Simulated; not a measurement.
# The band structure of WSe₂

Two layers of WSe₂, a = 3.290 Å in the plane. These bands were taken from a PBE calculation with spin–orbit coupling by the program (a plane-wave cutoff of 420 eV and 12 × 12 × 1 k-points). Dots are the computed points. Zero is the top of the valence band.

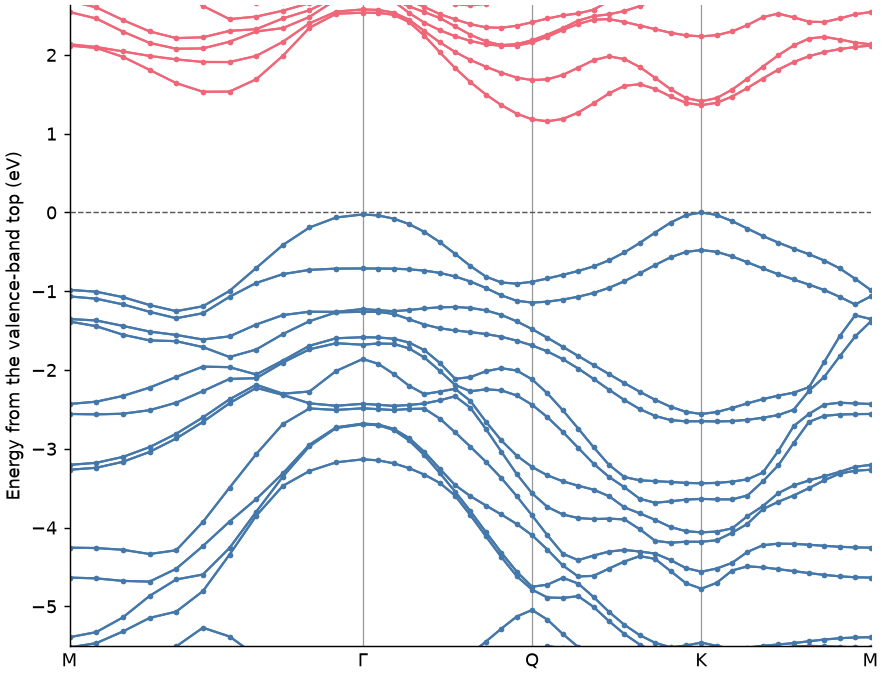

On the lines shown, the highest filled state is at K, the lowest empty one between Q and K (about 9 % of the way from Q). The gap between them is 1.16 eV and indirect; the smallest vertical gap is 1.36 eV, at K. Gaps from PBE tend to fall short of measured ones, often by a third or more.

| point | highest filled (eV) | lowest empty (eV) | difference (eV) |
| --- | --- | --- | --- |
| M | −0.98 | 2.12 | 3.10 |
| Γ | −0.03 | 2.54 | 2.56 |
| Q | −0.88 | 1.18 | 2.06 |
| K | 0.00 | 1.36 | 1.36 |

Run time: 2.5 min on 4 threads of Arm Neoverse V2, shared host (SCF and bands, PBE+D3(BJ), spin-orbit, WSe2, 6 atoms, k-mesh 12×12×1, cutoff 420 eV).
